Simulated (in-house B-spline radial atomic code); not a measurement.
**K²⁺: highest level by several methods**

In exact Kohn-Sham theory the highest occupied level equals minus the energy to remove an electron. How near do common methods come for K²⁺?

Program: in-house B-spline radial atomic code version 1. Level of theory: Dirac-Coulomb, several functionals; spherical all-electron atom at the radial basis limit. These are calculated values, not measurements, unless marked.

### 1 The system

* element: potassium (Z = 19)
* charge: +2
* electrons: 17
* configuration: [Ne] 3s2 3p5
* nucleus: Fermi, rms radius 3.435 fm

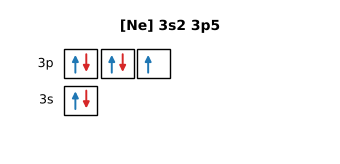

Occupation of the outer shells (arrows by Hund's rule).

The boxes only draw the filling; these runs are spin-restricted and spherical.

### 2 PBE, a GGA

Input settings:

```ini
Z = 19
electrons = 17.0
configuration = [Ne] 3s2 3p5
hamiltonian = dirac
method = pbe,pbe
spin_polarised = False
nucleus = fermi
rms_radius = 3.4349
mass_number = 39
atomic_mass = 38.96370648482
speed_of_light = 137.035999084
```

Results of the run (chosen fields of its result record, rounded):

```text
{
  "status": "converged",
  "scf [iteration, energy, orbital gradient]": [
    [1, -597.227815788, 0.294],
    [2, -599.882996178, 0.165],
    [3, -600.684265194, 0.0484],
    [4, -600.752218653, 0.0136],
    [5, -600.75567207, 0.00583],
    [6, -600.757024698, 0.000405],
    [7, -600.757029267, 5.02e-05],
    [8, -600.75702934, 6.94e-07],
    [9, -600.75702934, 7.93e-09]
  ],
  "energy [hartree]": {"total": -600.75702934, "kinetic": 604.967727161, "nuclear": -1416.80181422, "coulomb": 243.816411993, "xc": -32.7393542774},
  "breit [hartree]": {"gaunt": 0.1734992, "retardation": -0.01376329, "frequency_dependence": -0.000196301},
  "qed [hartree]": {"self_energy": 0.1134252, "uehling": -0.008114111, "wichmann_kroll": 2.701676e-05},
  "recoil [hartree]": 0.006863856,
  "total_with_corrections [hartree]": -600.485287705,
  "orbitals [hartree, bohr; first row names the columns]": [
    ["name", "occ", "eps", "<r>", "<r^2>", "<1/r>", "r_max", "density_at_nucleus", "small_component", "breit_shift", "self_energy", "hyperfine_A/g_I (MHz)"],
    ["1s1/2", 2.0, -130.30309, 0.081046, 0.0088364, 18.717, 0.053014, 2359.9, 0.0045988, 0.11203, 0.051371, 1709100.0],
    ["2s1/2", 2.0, -13.843103, 0.38729, 0.17787, 3.8081, 0.31809, 195.46, 0.00075641, 0.0093911, 0.0045097, 140970.0],
    ["2p1/2", 2.0, -11.223484, 0.34859, 0.15077, 3.7286, 0.26124, 0.51463, 0.00073488, 0.013911, -9.6815e-05, 40131.0],
    ["2p3/2", 4.0, -11.117034, 0.35105, 0.15276, 3.6933, 0.2632, "-", 0.00072875, 0.010191, 0.00015955, 7759.2],
    ["3s1/2", 2.0, -2.0695627, 1.2336, 1.7523, 1.1298, 1.0653, 24.608, 0.00014382, 0.0011819, 0.00058121, 17740.0],
    ["3p1/2", 1.6667, -1.4481584, 1.3495, 2.1362, 1.0102, 1.1266, 0.058232, 0.00011999, 0.0014037, -6.4125e-06, 4149.9],
    ["3p3/2", 3.3333, -1.4372196, 1.3565, 2.1581, 1.0037, 1.1325, "-", 0.00011901, 0.0010023, 2.011e-05, 802.41]
  ],
  "sum_r [bohr^k]": {"-1": 74.56856, "1": 12.27618, "2": 15.54458},
  "density_at_nucleus [bohr^-3]": 5161.16
}
```

Run time: 0.59 s. Hardware: 1 thread, shared host.

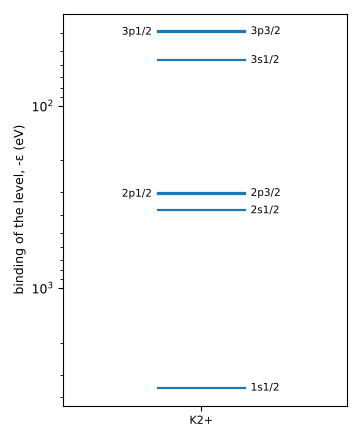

Orbital energies of this run on a logarithmic scale.

### 3 relativistic LDA

The settings differ from step 2 so:

```diff
@@ -4,3 +4,3 @@
 hamiltonian = dirac
-method = pbe,pbe
+method = lda_x_rel,vwn
 spin_polarised = False
```

From the record:

```text
{
  "status": "converged",
  "iterations": 9,
  "energy [hartree]": {"total": -598.872223058, "kinetic": 601.955875858, "nuclear": -1413.52490576, "coulomb": 243.487755858, "xc": -30.7909490122},
  "qed [hartree]": {"self_energy": 0.1123744, "uehling": -0.008038212, "wichmann_kroll": 2.676772e-05},
  "recoil [hartree]": 0.00683636,
  "orbitals [hartree, bohr; first row names the columns]": [
    ["name", "occ", "eps", "<r>"],
    ["1s1/2", 2.0, -129.65761, 0.081333],
    ["2s1/2", 2.0, -13.783902, 0.38901],
    ["2p1/2", 2.0, -11.214405, 0.34938],
    ["2p3/2", 4.0, -11.108515, 0.35185],
    ["3s1/2", 2.0, -2.0634251, 1.2357],
    ["3p1/2", 1.6667, -1.4507282, 1.3494],
    ["3p3/2", 3.3333, -1.4396085, 1.3566]
  ],
  "sum_r [bohr^k]": {"-1": 74.39609, "1": 12.28902, "2": 15.57935}
}
```

It took 0.81 s on 1 thread, shared host.

### 4 The ladder

| method | rung | total energy (hartree) | −ε highest (eV) | −ε less tabulated (eV) |
| --- | --- | --- | --- | --- |
| relativistic LDA | LDA | -598.8722 | 39.174 (3p3/2) | -6.629 |
| PBE | GGA | -600.7570 | 39.109 (3p3/2) | -6.694 |

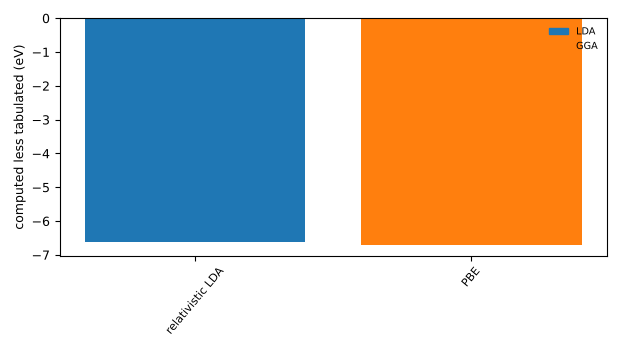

Error of each method against the tabulated value; one colour a rung.

Tables give 45.8031 ± 0.0017 eV (semi-empirical; NIST Atomic Spectra Database) for the ionisation energy. relativistic LDA misses by -6.629 eV, the least, and PBE by -6.694 eV (15 %), the most. Open shells are averaged (over orientations, and over spins where the run is restricted), while tables refer to the lowest levels. The semilocal levels all lie too high, since self-interaction spoils the long-range potential; for them −ε is no ionisation energy.

Members of this set that are not shown: 1 used exact exchange with fractional occupations of an open shell, which is unsound here.

What each method cost (CPU seconds, one thread, shared host; runs marked * also made radial tables):

| method | CPU time | miss (eV) |
| --- | --- | --- |
| PBE | 0.59 s | -6.694 |
| relativistic LDA | 0.81 s | -6.629 |
